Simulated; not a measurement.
**C₄H₁₂O₄Zr: one molecule under many settings**

Aim: run C₄H₁₂O₄Zr under a spread of inputs, and see what each costs and gives.

Method: the settings change from run to run; program: unnamed code, Gaussian basis.

**1. The molecule**

The geometry comes from an earlier relaxation with PBE0-D4 in a triple-zeta def2 set; it is a stationary point, not always the lowest conformer. Zr takes a core potential in def2 sets; no spin-orbit term is included.

SMILES `C[O][Zr]([O]C)([O]C)[O]C`, 21 atoms, charge 0, spin multiplicity 1.

Atoms are counted from 1 here; the program's logs count them from 0.

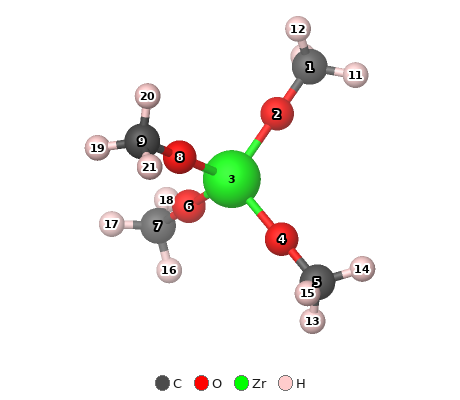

The geometry (carbon dark grey, oxygen red, zirconium green, hydrogen pink); atoms are numbered from 1 in the order of the file.

**2. PBE0-DH/x2c-TZVPPall**

Options: charge +1, multiplicity 2, atoms shaken by 0.08 Å.

File in.yaml:

```yaml
crystal:
  periodic: [false, false, false]
  atoms:
    - {symbol: C, position_ang: [2.164455, 1.506844, -1.862673]}
    - {symbol: O, position_ang: [1.142601, 0.955703, -1.096245]}
    - {symbol: Zr, position_ang: [-0.128628, 0.067191, 0.047958]}
    - {symbol: O, position_ang: [-0.849302, -1.259631, -1.033724]}
    - {symbol: C, position_ang: [-1.629581, -2.052715, -1.928872]}
    - {symbol: O, position_ang: [-1.219937, 1.241717, 0.753232]}
    - {symbol: C, position_ang: [-2.208998, 2.251657, 1.238128]}
    - {symbol: O, position_ang: [0.852433, -1.018551, 1.405909]}
    - {symbol: C, position_ang: [1.373793, -1.440177, 2.565858]}
    - {symbol: H, position_ang: [2.084260, 2.616564, -1.865125]}
    - {symbol: H, position_ang: [2.309572, 1.132403, -2.806206]}
    - {symbol: H, position_ang: [3.243079, 1.511729, -1.411123]}
    - {symbol: H, position_ang: [-2.751333, -1.997082, -2.002433]}
    - {symbol: H, position_ang: [-1.240547, -2.060438, -2.990537]}
    - {symbol: H, position_ang: [-1.479659, -3.218459, -1.429858]}
    - {symbol: H, position_ang: [-3.116508, 2.090561, 1.045420]}
    - {symbol: H, position_ang: [-2.133232, 2.162796, 2.317463]}
    - {symbol: H, position_ang: [-1.827814, 3.204623, 0.854880]}
    - {symbol: H, position_ang: [1.075193, -1.156752, 3.428361]}
    - {symbol: H, position_ang: [2.555249, -1.546483, 2.490171]}
    - {symbol: H, position_ang: [1.208128, -2.681568, 2.438276]}
basis:
  gaussian: {orbitals: x2c-TZVPPall}
total_charge: 1
magnetization: {spin_polarized: true, initial_magnetization: 1}
hamiltonian: {xc: {name: PBE0-DH}}
output: {forces: true}
```

Command:

```
dft run in.yaml --threads 4 --pin off --events-out ev --progress --plain --max-ram 46080MiB --backend cuda --devices 0, --max-vram 37GiB
```

The program printed, shortened:

```text
Functional definition: PBE0-DH
  name "PBE0-DH"
  cite "Brémond & Adamo, J. Chem. Phys. 135, 024106 (2011) doi:10.1063/1.3604569"
  cite "Perdew, Burke & Ernzerhof, Phys. Rev. Lett. 77, 3865 (1996) doi:10.1103/PhysRevLett.77.3865"
[...]
3070 factors; integrals over basis functions are off by at most 1.1e-3 eV
[...]
mean field -110422.08406936 eV, -4057.9367427722 hartree, gradient 8.6e-6 eV, S^2 0.765171; 3 other end points of the search recorded, 0 dependent functions left out
22 core orbitals not correlated: weight in the atoms' cores, before any rotation towards them, 1.000 or more for the frozen orbitals, at most 0.000 for the correlated occupied ones
reference -110422.08410502 eV, -4057.9367440827 hartree; 32, 31 occupied and 441, 442 virtual orbitals, 3070 factors
second order -66.62571198 eV of doubles, -0.00000000 eV of singles
[...]
Total energy: -110430.41231902 eV, -4058.2428003020 hartree
Relativity: scalar
Atom 0 at     2.164455     1.506844    -1.862673 Å, force     2.064678     2.946249     3.267464 eV/Å
Atom 1 at     1.142601     0.955703    -1.096245 Å, force     0.711828    -0.427411     0.308581 eV/Å
Atom 2 at    -0.128628     0.067191     0.047958 Å, force     3.453196    -0.658663    -3.839511 eV/Å
Atom 3 at    -0.849302    -1.259631    -1.033724 Å, force    -2.648252    -1.502809    -2.006746 eV/Å
Atom 4 at    -1.629581    -2.052715    -1.928872 Å, force     0.863485    -4.048390     0.889235 eV/Å
Atom 5 at    -1.219937     1.241717     0.753232 Å, force    -5.259178     4.217709     2.417811 eV/Å
Atom 6 at    -2.208998     2.251657     1.238128 Å, force     9.099347     0.651487     1.894989 eV/Å
Atom 7 at     0.852433    -1.018551     1.405909 Å, force     1.310107    -0.769343     2.908206 eV/Å
Atom 8 at     1.373793    -1.440177     2.565858 Å, force     4.340612    -5.478269    -7.422307 eV/Å
Atom 9 at     2.084260     2.616564    -1.865125 Å, force    -0.630602    -0.658309    -0.563253 eV/Å
Atom 10 at     2.309572     1.132403    -2.806206 Å, force    -0.401605    -1.108757    -2.284942 eV/Å
Atom 11 at     3.243079     1.511729    -1.411123 Å, force    -1.917540    -0.963530    -0.049761 eV/Å
Atom 12 at    -2.751333    -1.997082    -2.002433 Å, force     1.189114     0.993037     0.777899 eV/Å
Atom 13 at    -1.240547    -2.060438    -2.990537 Å, force    -0.071261     0.170764     1.493714 eV/Å
Atom 14 at    -1.479659    -3.218459    -1.429858 Å, force    -0.374400     3.105872    -1.840353 eV/Å
Atom 15 at    -3.116508     2.090561     1.045420 Å, force    -7.050960    -1.834879    -2.554987 eV/Å
Atom 16 at    -2.133232     2.162796     2.317463 Å, force     0.221548     0.536993     0.071479 eV/Å
Atom 17 at    -1.827814     3.204623     0.854880 Å, force    -0.429530    -0.257582     0.367320 eV/Å
Atom 18 at     1.075193    -1.156752     3.428361 Å, force    -2.676812     2.447507     5.576952 eV/Å
Atom 19 at     2.555249    -1.546483     2.490171 Å, force    -2.110248     0.341678     0.076401 eV/Å
Atom 20 at     1.208128    -2.681568     2.438276 Å, force     0.316469     2.296645     0.511811 eV/Å
Dipole moment:     0.133864    -0.548483     1.048864 e Å
```

Wall time 17 s (1 × H100 (card shared with other runs) with 4 threads of AMD EPYC 7R13, shared host); peak host memory 4.6 GiB.

Largest force 10.195 eV/Å, ⟨S²⟩ 0.765.

**3. BLYP/def2-mTZVPP**

Options: unrestricted orbitals, coordinates scaled by 1.05, D4 dispersion.

File in.yaml:

```yaml
crystal:
  periodic: [false, false, false]
  atoms:
    - {symbol: C, position_ang: [2.396808, 1.632083, -1.920447]}
    - {symbol: O, position_ang: [1.394922, 0.950016, -1.117740]}
    - {symbol: Zr, position_ang: [0.000029, -0.000005, -0.000029]}
    - {symbol: O, position_ang: [-1.007209, -1.320453, -1.157367]}
    - {symbol: C, position_ang: [-1.731162, -2.267269, -1.989675]}
    - {symbol: O, position_ang: [-1.295601, 1.357542, 0.758891]}
    - {symbol: C, position_ang: [-2.226487, 2.331143, 1.305564]}
    - {symbol: O, position_ang: [0.908007, -0.987126, 1.516129]}
    - {symbol: C, position_ang: [1.560844, -1.695942, 2.604550]}
    - {symbol: H, position_ang: [2.210932, 2.768117, -1.929430]}
    - {symbol: H, position_ang: [2.373864, 1.258244, -3.008984]}
    - {symbol: H, position_ang: [3.453051, 1.446718, -1.501893]}
    - {symbol: H, position_ang: [-2.854831, -2.018137, -2.011603]}
    - {symbol: H, position_ang: [-1.339658, -2.244538, -3.071979]}
    - {symbol: H, position_ang: [-1.611351, -3.339955, -1.589470]}
    - {symbol: H, position_ang: [-3.300367, 2.115114, 0.951626]}
    - {symbol: H, position_ang: [-2.218235, 2.304887, 2.456395]}
    - {symbol: H, position_ang: [-1.948291, 3.396919, 0.971061]}
    - {symbol: H, position_ang: [1.191043, -1.311020, 3.624484]}
    - {symbol: H, position_ang: [2.702127, -1.551694, 2.561436]}
    - {symbol: H, position_ang: [1.341576, -2.824643, 2.548481]}
basis:
  gaussian: {orbitals: def2-mTZVPP}
magnetization: {spin_polarized: true, initial_magnetization: 0}
hamiltonian: {xc: {name: BLYP}, dispersion: d4}
output: {forces: true}
```

Command:

```
dft run in.yaml --threads 4 --pin off --events-out ev --progress --plain --max-ram 46080MiB --backend cpu
```

The program printed, shortened:

```text
Functional definition: BLYP
  name "BLYP"
  cite "Becke, Phys. Rev. A 38, 3098 (1988) doi:10.1103/PhysRevA.38.3098"
  cite "Lee, Yang & Parr, Phys. Rev. B 37, 785 (1988) doi:10.1103/PhysRevB.37.785"
[...]
2357 factors; their error is unknown
[...]
mean field -13817.75253713 eV, -507.7930397306 hartree, gradient 3.0e-5 eV, S^2 0.000000; 0 other end points of the search recorded, 0 dependent functions left out
[...]
reference -13817.75312364 eV, -507.7930612843 hartree; 40, 40 occupied and 225, 225 virtual orbitals, 2357 factors
Total energy: -13818.56582503 eV, -507.8229275094 hartree
Atom 0 at     2.396808     1.632083    -1.920447 Å, force     0.131691     0.089287    -0.105581 eV/Å
Atom 1 at     1.394922     0.950016    -1.117740 Å, force     0.111763     0.075957    -0.089503 eV/Å
Atom 2 at     0.000029    -0.000005    -0.000029 Å, force     0.000017     0.000014     0.000104 eV/Å
[...]
Atom 11 at     3.453051     1.446718    -1.501893 Å, force    -1.280922     0.160929    -0.417833 eV/Å
Atom 12 at    -2.854831    -2.018137    -2.011603 Å, force     1.336887    -0.213827     0.087411 eV/Å
Atom 13 at    -1.339658    -2.244538    -3.071979 Å, force    -0.392667     0.044651     1.297795 eV/Å
Atom 14 at    -1.611351    -3.339955    -1.589470 Å, force    -0.082732     1.295478    -0.394687 eV/Å
Atom 15 at    -3.300367     2.115114     0.951626 Å, force     1.295420     0.173871     0.362934 eV/Å
Atom 16 at    -2.218235     2.304887     2.456395 Å, force     0.060336    -0.042605    -1.354565 eV/Å
Atom 17 at    -1.948291     3.396919     0.971061 Å, force    -0.247942    -1.289481     0.341082 eV/Å
Atom 18 at     1.191043    -1.311020     3.624484 Å, force     0.373113    -0.386440    -1.245846 eV/Å
Atom 19 at     2.702127    -1.551694     2.561436 Å, force    -1.351824    -0.111846    -0.032355 eV/Å
Atom 20 at     1.341576    -2.824643     2.548481 Å, force     0.201689     1.341655    -0.017479 eV/Å
Dipole moment:    -0.000039     0.000021    -0.000013 e Å
```

Run time: 6.5 s. Hardware: 4 threads of AMD EPYC 7R13, shared host; peak memory 0.59 GiB.

Largest force 1.357 eV/Å, dipole 0.00 D, ⟨S²⟩ 0.000.

**4. RPA/cc-pVTZ-DK**

Set apart from the defaults: unrestricted orbitals.

File in.yaml:

```yaml
crystal:
  periodic: [false, false, false]
  atoms:
    - {symbol: C, position_ang: [2.282674, 1.554365, -1.828997]}
    - {symbol: O, position_ang: [1.328497, 0.904777, -1.064514]}
    - {symbol: Zr, position_ang: [0.000027, -0.000005, -0.000028]}
    - {symbol: O, position_ang: [-0.959247, -1.257574, -1.102254]}
    - {symbol: C, position_ang: [-1.648726, -2.159303, -1.894929]}
    - {symbol: O, position_ang: [-1.233905, 1.292897, 0.722753]}
    - {symbol: C, position_ang: [-2.120464, 2.220137, 1.243394]}
    - {symbol: O, position_ang: [0.864768, -0.940120, 1.443932]}
    - {symbol: C, position_ang: [1.486518, -1.615183, 2.480524]}
    - {symbol: H, position_ang: [2.105650, 2.636301, -1.837552]}
    - {symbol: H, position_ang: [2.260823, 1.198328, -2.865699]}
    - {symbol: H, position_ang: [3.288620, 1.377826, -1.430374]}
    - {symbol: H, position_ang: [-2.718886, -1.922035, -1.915813]}
    - {symbol: H, position_ang: [-1.275865, -2.137656, -2.925694]}
    - {symbol: H, position_ang: [-1.534620, -3.180909, -1.513781]}
    - {symbol: H, position_ang: [-3.143207, 2.014395, 0.906311]}
    - {symbol: H, position_ang: [-2.112605, 2.195130, 2.339424]}
    - {symbol: H, position_ang: [-1.855516, 3.235161, 0.924820]}
    - {symbol: H, position_ang: [1.134327, -1.248590, 3.451889]}
    - {symbol: H, position_ang: [2.573454, -1.477804, 2.439463]}
    - {symbol: H, position_ang: [1.277692, -2.690136, 2.427125]}
basis:
  gaussian: {orbitals: cc-pVTZ-DK}
magnetization: {spin_polarized: true, initial_magnetization: 0}
hamiltonian: {xc: {name: HF}}
correlation: {method: rpa}
```

Command:

```
dft run in.yaml --threads 4 --pin off --events-out ev --progress --plain --max-ram 46080MiB --backend cuda --devices 0, --max-vram 37GiB
```

The program printed:

```text
Functional definition: HF
  name "HF"
  cite "Fock, Z. Phys. 61, 126 (1930) doi:10.1007/BF01340294"
  parent pbe
  exchange = exact_x
  correlation = 0
2900 factors; integrals over basis functions are off by at most 1.2e-3 eV
mean field evaluation 1: about -110328.0427 eV, gradient 5.0e1 eV
mean field evaluation 2: about -110328.0501 eV, gradient 5.0e1 eV
mean field evaluation 4: about -110336.9845 eV, gradient 3.9e0 eV
mean field evaluation 8: about -110337.0673 eV, gradient 1.8e-4 eV
mean field -110337.06730889 eV, -4054.8124344515 hartree, gradient 1.5e-6 eV, S^2 0.000000; 0 other end points of the search recorded, 0 dependent functions left out
22 core orbitals not correlated: weight in the atoms' cores, before any rotation towards them, 1.000 or more for the frozen orbitals, at most 0.000 for the correlated occupied ones
reference -110337.06730889 eV, -4054.8124344515 hartree; 32, 32 occupied and 431, 431 virtual orbitals, 2900 factors
Total energy: -110400.82334264 eV, -4057.1554254764 hartree
Relativity: scalar
```

It took 10 s on 1 × H100 (card shared with other runs) with 4 threads of AMD EPYC 7R13, shared host; peak host memory 2.6 GiB.

⟨S²⟩ 0.000.

**5. BHLYP/def2-TZVPP**

Set apart from the defaults: charge +1, multiplicity 2, atoms shaken by 0.08 Å, D3(BJ) dispersion.

File in.yaml:

```yaml
crystal:
  periodic: [false, false, false]
  atoms:
    - {symbol: C, position_ang: [2.357660, 1.568393, -1.765267]}
    - {symbol: O, position_ang: [1.336938, 0.771180, -1.224513]}
    - {symbol: Zr, position_ang: [-0.125051, 0.075732, -0.032313]}
    - {symbol: O, position_ang: [-1.016744, -1.213710, -0.992681]}
    - {symbol: C, position_ang: [-1.571615, -2.189499, -1.902574]}
    - {symbol: O, position_ang: [-1.174660, 1.349786, 0.738297]}
    - {symbol: C, position_ang: [-2.085776, 2.238581, 1.319591]}
    - {symbol: O, position_ang: [0.819241, -1.011033, 1.379699]}
    - {symbol: C, position_ang: [1.387256, -1.557612, 2.345037]}
    - {symbol: H, position_ang: [2.162287, 2.693712, -1.778278]}
    - {symbol: H, position_ang: [2.310536, 1.094128, -2.994745]}
    - {symbol: H, position_ang: [3.477991, 1.316001, -1.328217]}
    - {symbol: H, position_ang: [-2.797356, -1.934059, -1.825473]}
    - {symbol: H, position_ang: [-1.224764, -2.013948, -2.979436]}
    - {symbol: H, position_ang: [-1.571068, -3.280522, -1.460204]}
    - {symbol: H, position_ang: [-3.170398, 1.991098, 0.930767]}
    - {symbol: H, position_ang: [-2.126469, 2.241630, 2.370762]}
    - {symbol: H, position_ang: [-1.866056, 3.202992, 1.006962]}
    - {symbol: H, position_ang: [1.133856, -1.233076, 3.347490]}
    - {symbol: H, position_ang: [2.562470, -1.444139, 2.421939]}
    - {symbol: H, position_ang: [1.263769, -2.683501, 2.430628]}
basis:
  gaussian: {orbitals: def2-TZVPP}
total_charge: 1
magnetization: {spin_polarized: true, initial_magnetization: 1}
hamiltonian: {xc: {name: BHLYP}, dispersion: d3bj}
```

The command is unchanged.

The program printed:

```text
Functional definition: BHLYP
  name "BHLYP"
  cite "Becke, J. Chem. Phys. 98, 1372 (1993) doi:10.1063/1.464304"
  cite "Becke, Phys. Rev. A 38, 3098 (1988) doi:10.1103/PhysRevA.38.3098"
  cite "Lee, Yang & Parr, Phys. Rev. B 37, 785 (1988) doi:10.1103/PhysRevB.37.785"
  parameter a = 0.5
  exchange = (1 - a)*b88_x + a*exact_x
  correlation = lyp_c
2710 factors; their error is unknown
mean field evaluation 1: about -13777.1433 eV, gradient 8.2e1 eV
mean field evaluation 2: about -13699.0376 eV, gradient 1.5e2 eV
mean field evaluation 4: about -13801.4243 eV, gradient 1.0e1 eV
mean field evaluation 8: about -13802.2319 eV, gradient 9.6e-1 eV
mean field evaluation 16: about -13802.2774 eV, gradient 5.9e-1 eV
mean field evaluation 32: about -13802.4485 eV, gradient 3.4e-6 eV
mean field -13802.44852347 eV, -507.2306276017 hartree, gradient 3.4e-6 eV, S^2 0.779319; 6 other end points of the search recorded, 0 dependent functions left out
reference -13802.44881223 eV, -507.2306382135 hartree; 40, 39 occupied and 432, 433 virtual orbitals, 2710 factors
Total energy: -13803.02203165 eV, -507.2517036387 hartree
```

It took 9 s on 1 × H100 (card shared with other runs) with 4 threads of AMD EPYC 7R13, shared host; peak host memory 1.3 GiB.

⟨S²⟩ 0.779.

**6. PBEsol/cc-pVTZ-DK**

This run has a point charge of 0.50 e beside it, the search for lower states set to off.

File in.yaml:

```yaml
crystal:
  periodic: [false, false, false]
  atoms:
    - {symbol: C, position_ang: [2.282674, 1.554365, -1.828997]}
    - {symbol: O, position_ang: [1.328497, 0.904777, -1.064514]}
    - {symbol: Zr, position_ang: [0.000027, -0.000005, -0.000028]}
    - {symbol: O, position_ang: [-0.959247, -1.257574, -1.102254]}
    - {symbol: C, position_ang: [-1.648726, -2.159303, -1.894929]}
    - {symbol: O, position_ang: [-1.233905, 1.292897, 0.722753]}
    - {symbol: C, position_ang: [-2.120464, 2.220137, 1.243394]}
    - {symbol: O, position_ang: [0.864768, -0.940120, 1.443932]}
    - {symbol: C, position_ang: [1.486518, -1.615183, 2.480524]}
    - {symbol: H, position_ang: [2.105650, 2.636301, -1.837552]}
    - {symbol: H, position_ang: [2.260823, 1.198328, -2.865699]}
    - {symbol: H, position_ang: [3.288620, 1.377826, -1.430374]}
    - {symbol: H, position_ang: [-2.718886, -1.922035, -1.915813]}
    - {symbol: H, position_ang: [-1.275865, -2.137656, -2.925694]}
    - {symbol: H, position_ang: [-1.534620, -3.180909, -1.513781]}
    - {symbol: H, position_ang: [-3.143207, 2.014395, 0.906311]}
    - {symbol: H, position_ang: [-2.112605, 2.195130, 2.339424]}
    - {symbol: H, position_ang: [-1.855516, 3.235161, 0.924820]}
    - {symbol: H, position_ang: [1.134327, -1.248590, 3.451889]}
    - {symbol: H, position_ang: [2.573454, -1.477804, 2.439463]}
    - {symbol: H, position_ang: [1.277692, -2.690136, 2.427125]}
basis:
  gaussian: {orbitals: cc-pVTZ-DK, point_charges: [{charge: 0.50, position_ang: [6.471, -0.343, -0.020]}]}
hamiltonian: {xc: {name: PBEsol}}
scf: {lower_state_search: off}
output: {forces: true}
```

Launched as before.

The program printed:

```text
Functional definition: PBEsol
  name "PBEsol"
  cite "Perdew et al., Phys. Rev. Lett. 100, 136406 (2008) doi:10.1103/PhysRevLett.100.136406"
  cite "Perdew, Burke & Ernzerhof, Phys. Rev. Lett. 77, 3865 (1996) doi:10.1103/PhysRevLett.77.3865"
  parent pbesol
  exchange = pbesol_x
  correlation = pbesol_c
these checks for a lower state are left out or cut short: stability, starts, cluster_reference, orbital_swaps, neighbouring_geometries, increment
2588 factors; their error is unknown
mean field evaluation 1: about -110308.6045 eV, gradient 1.2e2 eV
mean field evaluation 2: about -110090.3032 eV, gradient 3.4e2 eV
mean field evaluation 4: about -110337.0638 eV, gradient 2.7e1 eV
mean field evaluation 8: about -110338.4284 eV, gradient 5.6e-1 eV
mean field evaluation 16: about -110338.3574 eV, gradient 1.6e-3 eV
mean field -110338.35744444 eV, -4054.8598460585 hartree, gradient 1.7e-6 eV, S^2 0.000000; 0 other end points of the search recorded, 0 dependent functions left out
the calculation of the forces begins
reference -110338.35752488 eV, -4054.8598490144 hartree; 54, 54 occupied and 431, 431 virtual orbitals, 2588 factors
Total energy: -110338.35752488 eV, -4054.8598490144 hartree
Relativity: scalar
Atom 0 at     2.282674     1.554365    -1.828997 Å, force    -0.310413    -0.091281     0.080474 eV/Å
Atom 1 at     1.328497     0.904777    -1.064514 Å, force     0.102481    -0.034554     0.031947 eV/Å
Atom 2 at     0.000027    -0.000005    -0.000028 Å, force    -0.464663    -0.013876     0.024189 eV/Å
Atom 3 at    -0.959247    -1.257574    -1.102254 Å, force     0.256587     0.261668     0.228678 eV/Å
Atom 4 at    -1.648726    -2.159303    -1.894929 Å, force     0.006691     0.032828     0.030552 eV/Å
Atom 5 at    -1.233905     1.292897     0.722753 Å, force     0.321762    -0.285555    -0.161012 eV/Å
Atom 6 at    -2.120464     2.220137     1.243394 Å, force     0.010415    -0.028997    -0.015182 eV/Å
Atom 7 at     0.864768    -0.940120     1.443932 Å, force     0.030651     0.088604    -0.145062 eV/Å
Atom 8 at     1.486518    -1.615183     2.480524 Å, force    -0.168724     0.064512    -0.111378 eV/Å
Atom 9 at     2.105650     2.636301    -1.837552 Å, force    -0.005906     0.324128    -0.017098 eV/Å
Atom 10 at     2.260823     1.198328    -2.865699 Å, force     0.024241    -0.086453    -0.324308 eV/Å
Atom 11 at     3.288620     1.377826    -1.430374 Å, force     0.393087    -0.028397     0.126090 eV/Å
Atom 12 at    -2.718886    -1.922035    -1.915813 Å, force    -0.308879     0.055974    -0.015103 eV/Å
Atom 13 at    -1.275865    -2.137656    -2.925694 Å, force     0.097093    -0.001902    -0.309033 eV/Å
Atom 14 at    -1.534620    -3.180909    -1.513781 Å, force     0.021499    -0.304962     0.102761 eV/Å
Atom 15 at    -3.143207     2.014395     0.906311 Å, force    -0.298030    -0.048439    -0.090113 eV/Å
Atom 16 at    -2.112605     2.195130     2.339424 Å, force    -0.008342     0.001170     0.319901 eV/Å
Atom 17 at    -1.855516     3.235161     0.924820 Å, force     0.065531     0.301670    -0.087852 eV/Å
Atom 18 at     1.134327    -1.248590     3.451889 Å, force    -0.076614     0.089718     0.299077 eV/Å
Atom 19 at     2.573454    -1.477804     2.439463 Å, force     0.373106     0.029525     0.024064 eV/Å
Atom 20 at     1.277692    -2.690136     2.427125 Å, force    -0.043624    -0.325187     0.008772 eV/Å
Dipole moment:    -0.196801     0.006070    -0.000899 e Å
Checks for a lower state left out: stability, starts, cluster_reference, orbital_swaps, neighbouring_geometries, increment
```

It took 3.9 s on 1 × H100 (card shared with other runs) with 4 threads of AMD EPYC 7R13, shared host; peak host memory 1.1 GiB.

Largest force 0.465 eV/Å, dipole 0.95 D.

[end of part 1 of 2]
